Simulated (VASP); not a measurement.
# Mg on the Ga site in a supercell of GaN, part 6 of 8

Aim: the formation energy and local structure of Mg on the Ga site in GaN. The start is a cell from a database of measured crystal structures.

VASP 6.6.1, plane waves and PAW; the level of theory is named at each step.

So far. Step 6 (Reference Ga): The run ended after 3 ionic steps, 0.001 eV below its first step, once forces and stress met EDIFFG = -0.02. Step 6 (Reference Ga): Energy at zero smearing: -13.35752 eV.

The database entry behind the starting cell differs from later determinations by our own check (about 0.3 % short, ideal inner coordinate), so it need not match the best structure at ambient conditions.

## 7. Relaxing the atoms

This step: PBEsol; plane waves and PAW (N) (VASP 6.6.1).

System of this step: N2. The cell holds 2 atoms: 2 N. Cell: a = 11.000 Å, b = 11.500 Å, c = 14.000 Å, α = 90.0°, β = 90.0°, γ = 90.0°. Vacuum lies along a, b and c.

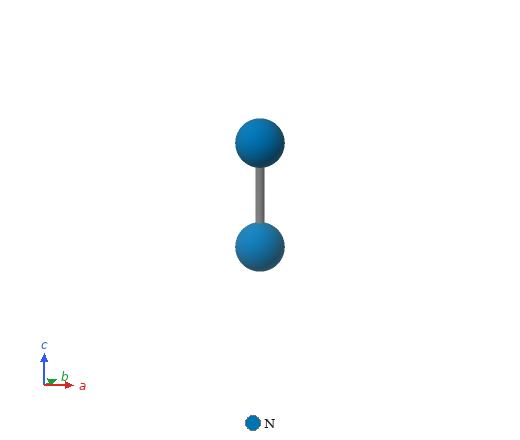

The cell of this step (nitrogen blue).

N is not exchanged here; its energy serves the host's formation enthalpy.

INCAR reads:

```
SYSTEM = N
PREC = Normal
ENCUT = 400
EDIFF = 1E-05
NELM = 120
ISMEAR = 0
SIGMA = 0.01
LREAL = Auto
ALGO = Fast
GGA = PS
NBANDS = 11
LORBIT = 11
LWAVE = .FALSE.
LCHARG = .FALSE.
NCORE = 4
LASPH = .TRUE.
IBRION = 2
NSW = 20
ISIF = 2
EDIFFG = -0.03
POTIM = 0.4
MAXMIX = 40
ISYM = 0
```

POSCAR reads:

```
N
1.0
   11.0000000000      0.0000000000      0.0000000000
    0.0000000000     11.5000000000      0.0000000000
    0.0000000000      0.0000000000     14.0000000000
N
2
Direct
    0.5000000000      0.5000000000      0.4607142900
    0.5000000000      0.5000000000      0.5392857100
```

KPOINTS reads:

```
Automatic mesh
0
Gamma
1 1 1
0 0 0
```

The projector-augmented-wave data sets are N (PBE family, release 64).

Started as:

```console
$ mpirun -np 16 vasp_gam
```

What it wrote:

```text
[banner, memory and clock lines left out]
running   16 mpi-ranks, on    1 nodes
 distrk:  each k-point on   16 cores,    1 groups
 distr:  one band on    4 cores,    4 groups

 POSCAR found type information on POSCAR N
 POSCAR found :  1 types and       2 ions
 [... a notice as in an earlier step ...]

 [... a notice as in an earlier step ...]

 LDA part: xc-table for (Slater+PW92), standard interpolation
|                                                                             |
|           W    W    AA    RRRRR   N    N  II  N    N   GGGG   !!!           |
|           W    W   A  A   R    R  NN   N  II  NN   N  G    G  !!!           |
|           W    W  A    A  R    R  N N  N  II  N N  N  G       !!!           |
|           W WW W  AAAAAA  RRRRR   N  N N  II  N  N N  G  GGG   !            |
|           WW  WW  A    A  R   R   N   NN  II  N   NN  G    G                |
|           W    W  A    A  R    R  N    N  II  N    N   GGGG   !!!           |
|                                                                             |
|     The number of bands has been changed from the values supplied in        |
|     The orbitals not found in the WAVECAR file will be initialized with     |
|     random numbers, which is usually adequate. For correlated               |
|     calculations, however, you should redo the groundstate calculation.     |
|     I found NBANDS = 11. Now, NBANDS = 12.                                  |
|                                                                             |

 POSCAR, INCAR and KPOINTS ok, starting setup
 FFT: planning ... GRIDC
 FFT: planning ... GRID_SOFT
 FFT: planning ... GRID
 WAVECAR not read
 entering main loop
       N       E                     dE             d eps       ncg     rms          rms(c)
DAV:   1     0.990914346202E+02    0.99091E+02   -0.21238E+03    32   0.358E+02
DAV:   2     0.148044128660E+02   -0.84287E+02   -0.83731E+02    44   0.683E+01
DAV:   3    -0.154234236280E+02   -0.30228E+02   -0.30153E+02    32   0.714E+01
DAV:   4    -0.178556664920E+02   -0.24322E+01   -0.24316E+01    44   0.260E+01
DAV:   5    -0.178582439978E+02   -0.25775E-02   -0.25773E-02    24   0.691E-01    0.803E+00
RMM:   6    -0.171750499728E+02    0.68319E+00   -0.79935E-01    24   0.535E+00    0.459E+00
RMM:   7    -0.170198086747E+02    0.15524E+00   -0.10751E+00    24   0.602E+00    0.112E+00
RMM:   8    -0.170140584244E+02    0.57503E-02   -0.17549E-01    24   0.280E+00    0.411E-01
RMM:   9    -0.170090793292E+02    0.49791E-02   -0.18784E-02    24   0.970E-01    0.592E-02
RMM:  10    -0.170107668073E+02   -0.16875E-02   -0.68576E-03    24   0.467E-01    0.106E-01
RMM:  11    -0.170115297056E+02   -0.76290E-03   -0.10979E-03    24   0.232E-01    0.180E-02
RMM:  12    -0.170118049183E+02   -0.27521E-03   -0.17593E-04    24   0.816E-02    0.159E-02
RMM:  13    -0.170127718164E+02   -0.96690E-03   -0.14106E-04    23   0.568E-02    0.101E-02
RMM:  14    -0.170129684700E+02   -0.19665E-03   -0.91826E-05    23   0.343E-02    0.528E-03
RMM:  15    -0.170133079677E+02   -0.33950E-03   -0.76460E-05    23   0.405E-02    0.143E-02
RMM:  16    -0.170133274710E+02   -0.19503E-04   -0.23225E-05    20   0.265E-02    0.379E-03
RMM:  17    -0.170133759447E+02   -0.48474E-04   -0.11385E-05    19   0.181E-02    0.416E-03
RMM:  18    -0.170133867171E+02   -0.10772E-04   -0.12274E-06    19   0.663E-03    0.425E-03
RMM:  19    -0.170133915261E+02   -0.48089E-05   -0.11059E-06    19   0.612E-03
   1 F= -.17013392E+02 E0= -.17013392E+02  d E =-.170134E+02
 curvature:   0.00 expect dE= 0.000E+00 dE for cont linesearch  0.000E+00
 trial: gam= 0.00000 g(F)=  0.502E+00 g(S)=  0.000E+00 ort = 0.000E+00 (trialstep = 0.100E+01)
 search vector abs. value=  0.502E+00
 bond charge predicted
       N       E                     dE             d eps       ncg     rms          rms(c)
DAV:   1    -0.156341119353E+02    0.13793E+01   -0.99394E+01    24   0.734E+01    0.399E+00
RMM:   2    -0.155434805113E+02    0.90631E-01   -0.58462E-01    24   0.601E+00    0.291E+00
RMM:   3    -0.153882988466E+02    0.15518E+00   -0.39045E-01    24   0.419E+00    0.106E+00
RMM:   4    -0.154136130928E+02   -0.25314E-01   -0.24845E-01    24   0.281E+00    0.185E-01
RMM:   5    -0.154180165919E+02   -0.44035E-02   -0.18911E-02    24   0.939E-01    0.738E-02
RMM:   6    -0.154202326166E+02   -0.22160E-02   -0.81161E-03    24   0.458E-01    0.123E-01
RMM:   7    -0.154202533258E+02   -0.20709E-04   -0.80066E-04    24   0.171E-01    0.881E-02
RMM:   8    -0.154201201342E+02    0.13319E-03   -0.74010E-04    24   0.153E-01    0.207E-02
RMM:   9    -0.154202227476E+02   -0.10261E-03   -0.68718E-05    23   0.511E-02    0.259E-02
RMM:  10    -0.154203286619E+02   -0.10591E-03   -0.23362E-04    24   0.793E-02    0.162E-02
RMM:  11    -0.154203366943E+02   -0.80324E-05   -0.53787E-05    24   0.442E-02
   2 F= -.15420337E+02 E0= -.15420337E+02  d E =0.159305E+01
[...]
3 F= -.17032854E+02 E0= -.17032854E+02  d E =-.194630E-01
 curvature:  -0.08 expect dE=-0.247E-03 dE for cont linesearch -0.247E-03
 ZBRENT: interpolating
 opt :   0.0803  next Energy=   -17.032985 (dE=-0.196E-01)
 bond charge predicted
       N       E                     dE             d eps       ncg     rms          rms(c)
DAV:   1    -0.170330170122E+02   -0.16985E-03   -0.45426E-03    32   0.504E-01    0.299E-02
RMM:   2    -0.170330018981E+02    0.15114E-04   -0.46504E-05    24   0.437E-02    0.154E-02
RMM:   3    -0.170330020042E+02   -0.10611E-06   -0.75407E-06    19   0.178E-02
   4 F= -.17033002E+02 E0= -.17033002E+02  d E =-.196105E-01
 curvature:  -0.04 expect dE=-0.202E-05 dE for cont linesearch -0.202E-05
 trial: gam= 0.00000 g(F)=  0.502E-04 g(S)=  0.000E+00 ort =-0.502E-02 (trialstep = 0.816E+00)
 search vector abs. value=  0.502E-04
 reached required accuracy - stopping structural energy minimisation
```

Elapsed: 5.2 s, on 16 MPI ranks of AMD EPYC 9R45, shared host; peak memory 2.3 GiB.

OUTCAR, selected parts (step 7):

```text
   k-points           NKPTS =      1   k-points in BZ     NKDIM =      1   number of bands    NBANDS=     12

   ENCUT  =  400.0 eV  29.40 Ry    5.42 a.u.  17.94 18.75 22.83*2*pi/ulx,y,z

   NELECT =      10.0000    total number of electrons

 E-fermi :  -9.9977

 k-point     1 :       0.0000    0.0000    0.0000
  band No.  band energies     occupation
      1     -28.0507      2.00000
      2     -13.4138      2.00000
      3     -11.4722      2.00000
      4     -11.4710      2.00000
      5     -10.0659      2.00000
      6      -2.0715      0.00000
      7      -2.0704      0.00000
      8      -0.1583      0.00000
      9       0.6052      0.00000
     10       0.6168      0.00000
    ...

  Total       -1.0388310     -0.9992810     -1.2601538     -0.0000000     -0.0000092      0.0000060
  in kB       -0.9398032     -0.9040233     -1.1400282     -0.0000000     -0.0000083      0.0000055
  external PRESSURE =      -0.9946183 kB  Pullay stress =       0.0000000 kB

 POSITION                                       TOTAL-FORCE (eV/Angst)
 -----------------------------------------------------------------------------------
      5.50000      5.75000      6.44209         0.000002     -0.000003      0.025513
      5.50000      5.75000      7.55791        -0.000002      0.000003     -0.025513
 -----------------------------------------------------------------------------------
    total drift:                               -0.000014      0.000003      0.000038

  FREE ENERGIE OF THE ION-ELECTRON SYSTEM (eV)
  ---------------------------------------------------
  free  energy   TOTEN  =       -17.0330020042 eV

  energy  without entropy=      -17.0330020042  energy(sigma->0) =      -17.03300200

[... 2 parts as in an earlier step ...]

[... 6 further parts left out ...]
```

Step by step:

```tsv
step	energy less that of the first step (eV)	largest force (eV/Å)
1	0.0000	2.5498
2	1.5931	14.0899
3	-0.0195	0.2050
4	-0.0196	0.0255
```

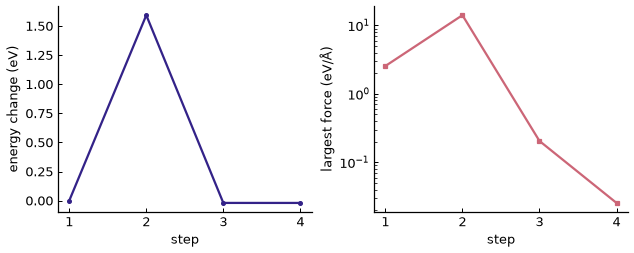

Energy and largest force along the relaxation.

Final coordinates:

```xyz
2
Lattice="11.0000 0.0000 0.0000 0.0000 11.5000 0.0000 0.0000 0.0000 14.0000" Properties=species:S:1:pos:R:3
N     5.5000    5.7500    6.4421
N     5.5000    5.7500    7.5579
```

Numbers from this step:

| Quantity | Value |
| --- | --- |
| electronic cycles | 43 |
| electrons | 10 |
| free energy (TOTEN) | -17.03 eV |
| gap between the highest filled and lowest empty level | 7.994 eV |

The run ended after 4 ionic steps, 0.020 eV below its first step, once the forces on the free atoms met EDIFFG = -0.03.

Energy at zero smearing: -17.03300 eV.

(Part 6 of 8 ends here.)

[Lines on the potential files, build, host, timing and source positions are cut from VASP's logs without a mark.]

[Logs are printed without paths, hosts, clocks, repeated set-up lines and the standing remarks that a program may print on its own settings, such as how far it seeks lower states.]

[Hosts, paths, dates, database ids (printed as entryN), source tags and the programs' standing remarks are cut or masked in the printed files.]

[Runs that stopped without an error message from VASP are left out.]

[In band tables of VASP the shares of atoms and orbitals are scaled to a sum of 1 inside the atoms' spheres.]
